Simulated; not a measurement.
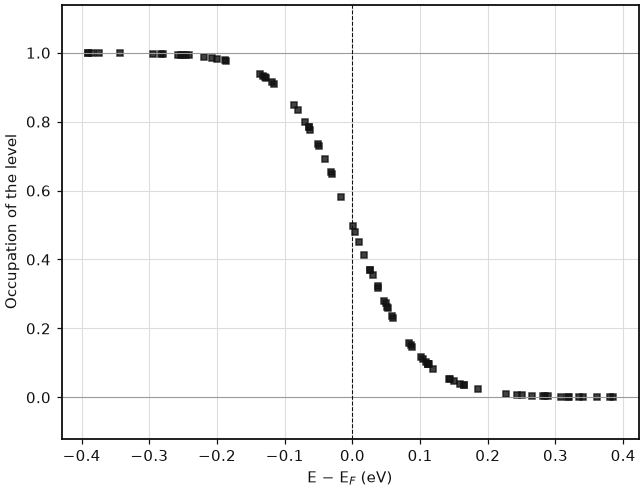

Occupations of the one-electron levels of the k mesh against their energy, from a run on Ir, space group Fm-3m, 1 atom in the cell, with the program.

Name the smearing function and its width.

Fermi-Dirac smearing with a width of 0.05 eV. The occupations stay between 0 and 1 and have long exponential tails; the slope at the Fermi level is 1/(4 × width).

The run behind this took 4.3 s of wall time on one thread of Arm Neoverse N1. The host was shared, so the time is rough. The program was a development build.
